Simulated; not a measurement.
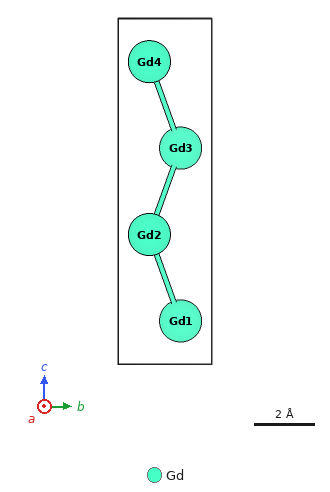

Figure 1. The structure as given in the input (ball-and-stick view of the cell of the calculation, along the a axis; atoms are numbered from 1 in the order of the input). An atom can appear more than once, as a periodic image.

Gd: single-point calculation

Gd (P6₃/mmc, 4 atoms in the cell), computed with DFT PBE+U, scalar-relativistic, plane waves, PAW, Ueff = 6 eV on Gd f, spin-polarised.

The structure derives from an entry of the Crystallography Open Database. Figures and captions count atoms from 1; the log counts them from 0 in places.

Input
```yaml
crystal:
  lattice:
    - [3.6533759029, 0.0, 0.0]
    - [-1.8266879515, 3.1639163415, 0.0]
    - [0.0, 0.0, 11.695203273]
  atoms:
    - { symbol: Gd, position: [0.3333333333, 0.6666666667, 0.125], spin: 7.0 }
    - { symbol: Gd, position: [0.6666666667, 0.3333333333, 0.375], spin: 7.0 }
    - { symbol: Gd, position: [0.3333333333, 0.6666666667, 0.625], spin: 7.0 }
    - { symbol: Gd, position: [0.6666666667, 0.3333333333, 0.875], spin: 7.0 }
basis:
  ecutwfc: 420
  ecutrho_ratio: 4
kpoints:
  mp_grid: { grid: [4, 4, 2] }
hamiltonian:
  xc: pbe
  hubbard: { sites: [{ species: Gd, l: f, u_eff: 6.0 }] }
scf:
  occupations: { method: gaussian, width: 0.05 }
output:
  forces: true
  stress: true
  eigenvalues: true
  populations: true
  hubbard: { sites: [{ species: Gd, l: f }] }
magnetization:
  spin_polarized: true
```

Machine: 4 threads of Intel Xeon (Sapphire Rapids), 64 GiB of memory available, shared host.

Command:
```bash
dft run input.yaml --threads 4 --pin off --max-ram 10240MiB --backend cpu --events-out ev --progress --plain --runs-dir out
```

What the program printed
```
Gd: projections on atomic orbitals take those of the free atom [Kr 4d10] 4f7 5s2 5p6 5d1 6s2, of charge +0.00 (hamiltonian.pseudopotentials.projection_atoms); the dataset's partial waves leave at most 2.5e-4 of an orbital's norm unspanned inside its sphere
Engine: dft, x86_64-unknown-linux-gnu
Pseudopotentials: kind: paw
Pseudopotential: Gd, paw, valence charge 18, recommended cutoff 420 eV (normal), Gd.paw
Functional definition: PBE
  parameter kappa = 0.804
  parameter beta = 0.06672455060314922
  exchange = pbe_x(kappa = kappa, mu = beta*pi^2/3)
  correlation = pbe_c(beta = beta)
Crystal: 4 atoms, lattice volume = 135.185 Å³
Basis set: ecut = 420 eV, 2607 PW (Γ), exchange–correlation on 50×50×160 points (8 copies of the dense FFT grid, shifted against one another)
Bands: 60, of which v1, the nominal top of the filled ones, is band 36 counted from 1 (35 counted from 0)
Symmetry: 48 space group operations
Space group: P63/mmc (ITA 194), of the structure as read, at distance tolerance 5.1e-5 Å
Magnetic group: BNS 194.263 (UNI 1493), of the structure as read, at distance tolerance 5.1e-5 Å
k-points: 8 of 32
Non-local potential: Gd, projectors of the file, l = 0: 3, l = 1: 2, l = 2: 2, l = 3: 3
PAW form: soft (Blöchl's): semilocal exchange-correlation on the pseudo side does not see the compensation charge
PAW one-centre angular grid: Gd, 590 points (default); XC on 64 Gauss nodes
Initial density: superposition of atomic densities (chi_scale 0.1, normalization cell)
Initial wavefunctions: pseudopotential atomic-orbital guess
Functional: x = pbe(κ = 0.804, μ = 0.2195149727645171), c = pbe(β = 0.06672455060314922)
SCF iter   1: F=—  HF=-37326.376503 eV  |F-HF|=—  |Δ(HF+E_count)|=         —  Δρ=5.79e-2 (↑1.65e-2 ↓5.79e-2)  dr2=2.86e0  dr2_m=1.56e0  M=29.721 μB ∫|m|=29.721 μB  β_m=0.30  ethr=3.10e-3  ⟨swp⟩=5.2  Hψ=3411  notcnv=0  defer=30
preconditioner: auto → Resta (q_TF=auto, 2.456 Å⁻¹)  ε∞=4.2  [insulator: Δε(μ)=0.090 eV  Ē_g=14.315 eV  σ=0.050 eV  W_gap=0.53  n_scr=38 (ndim 8)  ℏωp=25.5 eV  f_vac=0.000  D(μ)=4.18/eV (n_scr^D=38)  ε∞_Penn≈4.2]
spin=Collinear: Resta preconditioning applied to the charge; magnetization (m = ρ↑ − ρ↓) channel mixes plain (no charge-response kernel on spin).
SCF iter   2: F=—  HF=-37327.141583 eV  |F-HF|=—  |Δ(HF+E_count)|=   7.65e-1  Δρ=4.44e-2 (↑1.70e-2 ↓4.44e-2)  dr2=1.36e0  dr2_m=1.09e0  M=30.340 μB ∫|m|=30.340 μB  β_m=0.57  ethr=3.10e-3  ⟨swp⟩=2.6  Hψ=1842  notcnv=0
preconditioner: auto → Kerker (q_TF=auto, 2.456 Å⁻¹)  [metal: Δε(μ)=0.050 eV  Ē_g=14.384 eV  σ=0.050 eV  W_gap=0.47  n_scr=38 (ndim 8)  ℏωp=25.5 eV  f_vac=0.000  D(μ)=7.24/eV (n_scr^D=64)]
spin=Collinear: Kerker preconditioning applied to the charge; magnetization (m = ρ↑ − ρ↓) channel mixes plain (no charge-response kernel on spin).
SCF iter   3: F=—  HF=-37328.631910 eV  |F-HF|=—  |Δ(HF+E_count)|=    1.49e0  Δρ=5.95e-3 (↑5.95e-3 ↓3.72e-3)  dr2=8.79e-2  dr2_m=7.53e-3  M=31.503 μB ∫|m|=31.503 μB  β_m=0.55  ethr=1.89e-3  ⟨swp⟩=3.5  Hψ=2198  notcnv=0
SCF iter   4: F=—  HF=-37328.541610 eV  |F-HF|=—  |Δ(HF+E_count)|=   9.03e-2  Δρ=2.18e-3 (↑1.69e-3 ↓2.18e-3)  dr2=5.79e-3  dr2_m=2.79e-3  M=31.544 μB ∫|m|=31.544 μB  β_m=0.77  ethr=1.22e-4  ⟨swp⟩=4.1  Hψ=2639  notcnv=0
SCF iter   5: F=—  HF=-37328.548614 eV  |F-HF|=—  |Δ(HF+E_count)|=   7.00e-3  Δρ=1.53e-3 (↑9.49e-4 ↓1.53e-3)  dr2=2.91e-3  dr2_m=1.52e-3  M=31.550 μB ∫|m|=31.550 μB  β_m=0.85  ethr=8.04e-6  ⟨swp⟩=2.0  Hψ=1874  notcnv=0
SCF iter   6: F=—  HF=-37328.551076 eV  |F-HF|=—  |Δ(HF+E_count)|=   2.46e-3  Δρ=2.18e-4 (↑2.18e-4 ↓1.96e-4)  dr2=9.11e-5  dr2_m=3.15e-5  M=31.612 μB ∫|m|=31.612 μB  β_m=0.92  ethr=4.04e-6  ⟨swp⟩=2.1  Hψ=1856  notcnv=0
SCF iter   7: F=—  HF=-37328.551177 eV  |F-HF|=—  |Δ(HF+E_count)|=   1.01e-4  Δρ=1.06e-4 (↑7.96e-5 ↓1.06e-4)  dr2=2.42e-5  dr2_m=7.07e-6  M=31.626 μB ∫|m|=31.626 μB  β_m=0.96  ethr=1.27e-7  ⟨swp⟩=2.0  Hψ=1532  notcnv=0
Initial density: handed on by an earlier stage of this run
iter 1 solved again at ethr=5.32e-8 eV; its pass at ethr=1.39e-6 eV (dr2=3.83e-5 eV) is discarded
SCF iter   1: F=—  HF=-37328.551177 eV  |F-HF|=—  |Δ(HF+E_count)|=         —  Δρ=1.06e-4 (↑7.93e-5 ↓1.06e-4)  dr2=2.39e-5  dr2_m=6.98e-6  M=31.626 μB ∫|m|=31.626 μB  ethr=5.32e-8  ⟨swp⟩=2.6  Hψ=7044  notcnv=0
iteration 1: the SCF starts in the orbital order of the open f shells that the search before it chose, by its bands or by converging an SCF in each of two, with that order's moments; no other order was found more than 0.2 meV higher (one found slightly lower counts as degenerate)
preconditioner: auto → Kerker (q_TF=auto, 2.456 Å⁻¹)  [metal: Δε(μ)=0.034 eV  Ē_g=14.558 eV  σ=0.050 eV  W_gap=0.33  n_scr=38 (ndim 8)  ℏωp=25.5 eV  f_vac=0.000  D(μ)=4.75/eV (n_scr^D=38)]
spin=Collinear: Kerker preconditioning applied to the charge; magnetization (m = ρ↑ − ρ↓) channel mixes plain (no charge-response kernel on spin).
SCF iter   2: F=—  HF=-37328.551198 eV  |F-HF|=—  |Δ(HF+E_count)|=         —  Δρ=4.34e-5 (↑4.34e-5 ↓3.17e-5)  dr2=3.62e-6  dr2_m=9.82e-7  M=31.631 μB ∫|m|=31.631 μB  β_m=0.30  ethr=3.32e-8  ⟨swp⟩=2.0  Hψ=1531  notcnv=0
Mixer restart at iter 2: flushing history
preconditioner: auto → Resta (q_TF=auto, 2.456 Å⁻¹)  ε∞=4.1  [insulator: Δε(μ)=0.162 eV  Ē_g=14.582 eV  σ=0.050 eV  W_gap=0.52  n_scr=38 (ndim 8)  ℏωp=25.5 eV  f_vac=0.000  D(μ)=4.85/eV (n_scr^D=38)  ε∞_Penn≈4.1]
spin=Collinear: Resta preconditioning applied to the charge; magnetization (m = ρ↑ − ρ↓) channel mixes plain (no charge-response kernel on spin).
SCF iter   3: F=—  HF=-37328.551198 eV  |F-HF|=—  |Δ(HF+E_count)|=   8.19e-7  Δρ=3.15e-5 (↑3.15e-5 ↓2.58e-5)  dr2=1.27e-6  dr2_m=7.49e-7  M=31.633 μB ∫|m|=31.633 μB  β_m=0.46  ethr=5.03e-9  ⟨swp⟩=2.4  Hψ=1362  notcnv=0
SCF iter   4: F=—  HF=-37328.551202 eV  |F-HF|=—  |Δ(HF+E_count)|=   3.28e-6  Δρ=1.90e-5 (↑1.83e-5 ↓1.90e-5)  dr2=1.14e-7  dr2_m=4.12e-7  M=31.635 μB ∫|m|=31.635 μB  β_m=0.73  ethr=1.76e-9  ⟨swp⟩=2.2  Hψ=1481  notcnv=0
SCF iter   5: F=—  HF=-37328.551205 eV  |F-HF|=—  |Δ(HF+E_count)|=   3.04e-6  Δρ=1.23e-5 (↑8.73e-6 ↓1.23e-5)  dr2=1.47e-7  dr2_m=1.23e-7  M=31.638 μB ∫|m|=31.638 μB  β_m=0.87  ethr=1.58e-10  ⟨swp⟩=3.1  Hψ=1622  notcnv=0
SCF iter   6: F=-37328.551206 eV  HF=-37328.551206 eV  |F-HF|=1.28e-8  |Δ(HF+E_count)|=   1.19e-6  Δρ=2.36e-6 (↑1.13e-6 ↓2.36e-6)  dr2=8.17e-9  dr2_m=3.02e-9  M=31.641 μB ∫|m|=31.641 μB  ethr=1.39e-10  ⟨swp⟩=4.1  Hψ=4240  notcnv=0
SCF 1 converged in 6 iterations: F = -37328.551206 eV  dr2 = 8.17e-9
  greatest PAW one-centre occupation: 0.999 electrons in one spin orbital (limit 2), on the Gd atom at site 3 (counted from 0), in its partial waves of l = 0
SCF converged after 13 iterations (7 of them in the search for the orbital order of the open f shells)
Magnetization: 31.6406 μB (51.8203 up, 20.1797 down)
Absolute magnetization: 31.6406 μB (∫|ρ↑−ρ↓|, with the PAW one-centre terms)
Spin contamination: 0.0235 ħ² per cell (⟨S²⟩ above its minimum at these occupations)
Per-site moments (μB) at R_I (Å): [(7.55666069875391, 1.4871562137354855), (7.556660698753911, 1.4871562137354855), (7.556660698753911, 1.4871562137354852), (7.556660698753909, 1.4871562137354852)]
Free energy (F): -37328.551206 eV
Harris-Foulkes:  -37328.551206 eV  (|F-HF|=1.28e-8)
Internal energy: -37328.545007 eV  (E = F + TS)
E sigma→0 (E₀):  -37328.548107 eV
Entropy (-TS):   -0.006199 eV (-1.550 meV/atom)
Fermi energy:    12.135666 eV
--- Per-component energies (eV) ---
  E_band       = -255.710727
  E_kinetic    = 1616.748969
  E_local      = -8543.064236  (includes V_loc(G=0)·N_el)
  E_nonlocal   = 1140.667378
  E_hartree    = 3516.640422
  E_xc         = -935.165267
  E_vxc        = -1014.220657  (∫ρ·V_xc dr)
  E_hubbard    = 0.085513  (on-site DFT+U / exact-exchange correction)
  E_vhub       = -83.838962  (the Hubbard potential's part of the band-sum identity)
  E_paw        = -25789.584645  (= ΣΔE_a)
  E_vpaw       = -405.284767  (= ΣTr[D̂ρ^β])
  E_aug_tail   = 0.000001  (compensation charges beyond the density's cutoff)
  E_ewald      = -8334.873142
  E_smearing   = -0.006199  (= −TS)
  E_closure    = -0.000000  (closes the sum)
  Σ components = -37328.551206   (vs F -37328.551206, Δ=0.00e0)
--- Forces (eV/Å), atoms counted from 1 ---
  atom   1  Gd     0.00000000    -0.00000000     0.00000000
  atom   2  Gd    -0.00000000     0.00000000     0.00000000
  atom   3  Gd     0.00000000    -0.00000000     0.00000000
  atom   4  Gd    -0.00000000     0.00000000    -0.00000000
  max |Σ_I F_I| component: 1.39e-17 eV/Å
--- Stress (GPa, compression-positive) ---
        0.690713       0.000000       0.000000
        0.000000       0.690713       0.000000
        0.000000       0.000000      -0.498353
  P = ⅓ Tr σ = 0.2944 GPa (2.944 kbar)
--- Band table (eV; the first three rows and the last of 16) ---
  k-point 0 ↑: bands = ["-33.6087", "-33.5787", "-33.5787", "-33.5485", "-11.3052", "-10.9844", "-10.9844", "-10.7451", "-10.7451", "-10.6978", "-10.6978", "-10.6978", "-10.6978", "-10.6501", "-10.6501", "-10.6410", "3.6378", "3.6378", "3.6380", "3.6541", "3.6659", "3.6839", "3.6839", "3.6839", "3.6839", "3.7019", "3.7019", "3.7054", "3.7054", "3.7097", "3.7097", "3.7230", "3.7260", "3.7260", "3.7632", "3.7632", "3.7690", "3.7690", "3.7690", "3.7690", "3.7923", "3.7946", "3.7946", "3.7969", "6.8568", "8.2938", "8.2938", "9.3869", "12.2997", "12.2997", "12.8175", "13.0784", "13.0784", "13.0784", "13.0784", "13.1468", "13.1468", "13.2602", "13.7361", "13.7361"]
  k-point 1 ↑: bands = ["-33.5999", "-33.5999", "-33.5573", "-33.5573", "-11.2134", "-11.2134", "-10.7442", "-10.7442", "-10.7313", "-10.7313", "-10.7313", "-10.7313", "-10.6641", "-10.6641", "-10.6641", "-10.6641", "3.6310", "3.6310", "3.6557", "3.6557", "3.6748", "3.6748", "3.6841", "3.6841", "3.6841", "3.6841", "3.7056", "3.7056", "3.7056", "3.7056", "3.7189", "3.7189", "3.7422", "3.7422", "3.7422", "3.7422", "3.7732", "3.7732", "3.7732", "3.7732", "3.7930", "3.7930", "3.7962", "3.7962", "7.2698", "7.2698", "9.1816", "9.1816", "12.3477", "12.3477", "12.9061", "12.9061", "13.0119", "13.0119", "13.0119", "13.0119", "13.4602", "13.4602", "13.4602", "13.4602"]
  k-point 2 ↑: bands = ["-33.5842", "-33.5618", "-33.5618", "-33.5395", "-11.1907", "-11.0758", "-11.0758", "-10.9785", "-10.8856", "-10.8179", "-10.8026", "-10.8026", "-10.7526", "-10.7526", "-10.6962", "-10.6865", "3.6508", "3.6682", "3.6682", "3.6836", "3.6895", "3.6895", "3.6963", "3.6981", "3.6981", "3.6990", "3.7013", "3.7095", "3.7209", "3.7209", "3.7233", "3.7327", "3.7345", "3.7360", "3.7427", "3.7449", "3.7472", "3.7472", "3.7492", "3.7492", "3.7506", "3.7688", "3.7688", "3.7804", "8.1381", "9.3055", "9.3055", "10.3794", "11.5189", "11.6539", "11.6539", "11.8728", "12.6804", "12.6804", "12.8894", "13.4255", "13.5201", "13.9722", "13.9722", "14.5042"]
  k-point 7 ↓: bands = ["-30.2920", "-30.2920", "-30.2738", "-30.2738", "-8.7511", "-8.7511", "-8.7103", "-8.7103", "-8.5074", "-8.5074", "-8.4575", "-8.4575", "-8.3482", "-8.3482", "-8.2777", "-8.2777", "11.1586", "11.1586", "11.5226", "11.5226", "12.2978", "12.2978", "12.7879", "12.7879", "13.4659", "13.4659", "13.5618", "13.5618", "14.2433", "14.2433", "14.8475", "14.8475", "14.9942", "14.9942", "14.9961", "14.9961", "15.0146", "15.0146", "15.0258", "15.0258", "15.0918", "15.0918", "15.1108", "15.1108", "15.1429", "15.1429", "15.1562", "15.1562", "15.1718", "15.1718", "15.1763", "15.1763", "15.1918", "15.1918", "15.2129", "15.2129", "15.4215", "15.4215", "16.6760", "16.6760"]
Occupation matrices written to [file]
--- Löwdin populations: 4 sites ---
  site symbol       q [e]    m [muB]
     0     Gd     17.9546     7.8867
     1     Gd     17.9546     7.8867
     2     Gd     17.9546     7.8867
     3     Gd     17.9546     7.8867
  spilling = 0.002524 (of n_electrons = 72.000000)
--- Occupation matrices: 4 shells (run DFT+U table (all-electron-ortho-atomic); ε = 4.38e-5) ---
  Gd0 f_4F: site group D3h (-6m2)
  Gd0 f_4F up     Tr n = 6.9969  λ = 0.999 0.999 0.999 1.000 1.000 1.000 1.000  [3× xz2 0.33 E'(0.67) | 2× z(x2-y2) 0.50 E''(1.00) | z3 1.00 A2''(1.00) | y(3x2-y2) 1.00 A1'(1.00)]
  Gd0 f_4F dn     Tr n = 0.0040  λ = 0.000 0.000 0.000 0.001 0.001 0.001 0.001  [z3 1.00 A2''(1.00) | x(x2-3y2) 1.00 A2'(1.00) | 3× xz2 0.33 E'(0.67) | 2× z(x2-y2) 0.50 E''(1.00)]
  Gd1 f_4F: site group D3h (-6m2)
  Gd1 f_4F up     Tr n = 6.9969  λ = 0.999 0.999 0.999 1.000 1.000 1.000 1.000  [3× xz2 0.33 E'(0.67) | 2× z(x2-y2) 0.50 E''(1.00) | z3 1.00 A2''(1.00) | y(3x2-y2) 1.00 A1'(1.00)]
  Gd1 f_4F dn     Tr n = 0.0040  λ = 0.000 0.000 0.000 0.001 0.001 0.001 0.001  [z3 1.00 A2''(1.00) | x(x2-3y2) 1.00 A2'(1.00) | 3× xz2 0.33 E'(0.67) | 2× z(x2-y2) 0.50 E''(1.00)]
  Gd2 f_4F: site group D3h (-6m2)
  Gd2 f_4F up     Tr n = 6.9969  λ = 0.999 0.999 0.999 1.000 1.000 1.000 1.000  [3× xz2 0.33 E'(0.67) | 2× z(x2-y2) 0.50 E''(1.00) | z3 1.00 A2''(1.00) | y(3x2-y2) 1.00 A1'(1.00)]
  Gd2 f_4F dn     Tr n = 0.0040  λ = 0.000 0.000 0.000 0.001 0.001 0.001 0.001  [z3 1.00 A2''(1.00) | x(x2-3y2) 1.00 A2'(1.00) | 3× xz2 0.33 E'(0.67) | 2× z(x2-y2) 0.50 E''(1.00)]
  Gd3 f_4F: site group D3h (-6m2)
  Gd3 f_4F up     Tr n = 6.9969  λ = 0.999 0.999 0.999 1.000 1.000 1.000 1.000  [3× xz2 0.33 E'(0.67) | 2× z(x2-y2) 0.50 E''(1.00) | z3 1.00 A2''(1.00) | y(3x2-y2) 1.00 A1'(1.00)]
  Gd3 f_4F dn     Tr n = 0.0040  λ = 0.000 0.000 0.000 0.001 0.001 0.001 0.001  [z3 1.00 A2''(1.00) | x(x2-3y2) 1.00 A2'(1.00) | 3× xz2 0.33 E'(0.67) | 2× z(x2-y2) 0.50 E''(1.00)]
  Tr n, λ and their labels are of the run-group-symmetrised matrices; stabiliser: 48 of 96 elements of G0×{1,Θ} (closed), max defect 4.3e-15 at τ = 9.3e-6
```

File populations.tsv
```
# site	symbol	l	j	q_up	q_dn
# orbitals = lowdin
# n_electrons = 72.000000
# spilling = 0.002524
# projection_atom_Gd: [Kr 4d10] 4f7 5s2 5p6 5d1 6s2
0	Gd	0_5S	-	0.981734	0.983436
0	Gd	0_6S	-	0.416241	0.377972
0	Gd	1_5P	-	2.989405	2.968486
0	Gd	2_5D	-	1.535378	0.699380
0	Gd	3_4F	-	6.997876	0.004657
1	Gd	0_5S	-	0.981734	0.983436
1	Gd	0_6S	-	0.416241	0.377972
1	Gd	1_5P	-	2.989405	2.968486
1	Gd	2_5D	-	1.535378	0.699380
1	Gd	3_4F	-	6.997876	0.004657
2	Gd	0_5S	-	0.981734	0.983436
2	Gd	0_6S	-	0.416241	0.377972
2	Gd	1_5P	-	2.989405	2.968486
2	Gd	2_5D	-	1.535378	0.699380
2	Gd	3_4F	-	6.997876	0.004657
3	Gd	0_5S	-	0.981734	0.983436
3	Gd	0_6S	-	0.416241	0.377972
3	Gd	1_5P	-	2.989405	2.968486
3	Gd	2_5D	-	1.535378	0.699380
3	Gd	3_4F	-	6.997876	0.004657
```

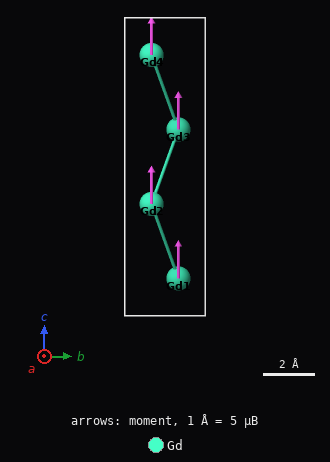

Figure 2. Magnetic moments of the sites as pink arrows (ball-and-stick view of the cell of the calculation, along the a axis; atoms are numbered from 1 in the order of the input); small moments hardly show. The run is collinear, so the axis drawn is arbitrary. Site moments: all 4 Gd atoms (7.56 μB). They are counted near the atoms and needn't add up to the moment of the cell.

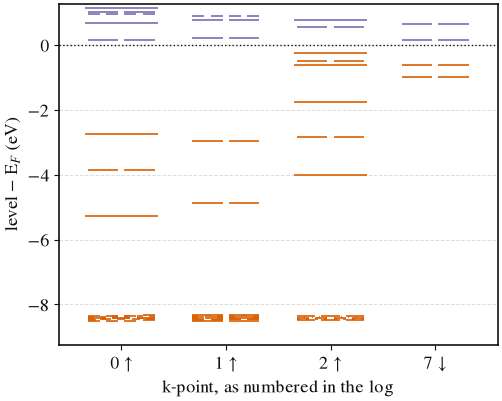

Figure 3. Kohn–Sham levels near the Fermi level (dotted) at the few k-points that the log prints; levels within 0.02 eV of each other stand side by side. The system is metallic on the full mesh.

Results in brief

```json
{"quantity": "outcome", "value": "converged"}
{"quantity": "space group (tolerance 0.01 Å)", "value": "P6₃/mmc (194)"}
{"quantity": "electrons treated", "value": "72"}
{"quantity": "free energy", "value": "−37328.5512 eV"}
{"quantity": "Fermi energy", "value": "12.136 eV"}
{"quantity": "gap on the k-point mesh", "value": "none (metallic)"}
{"quantity": "net moment of the cell", "value": "31.64 μB"}
{"quantity": "integrated absolute moment", "value": "31.64 μB"}
{"quantity": "pressure", "value": "0.29 GPa"}
{"quantity": "largest force (length of the vector)", "value": "under 0.001 eV/Å"}
{"quantity": "wall time", "value": "7.5 s (CPU time 20 s)"}
{"quantity": "peak memory", "value": "0.59 GiB"}
```

Remarks

The k-point mesh is coarse (a preliminary or cheap run), so energies and forces are approximate. Warnings of the run: the state was not tested for a lower one. DFT+U on an f shell has many self-consistent states, and spin–orbit coupling is left out here.
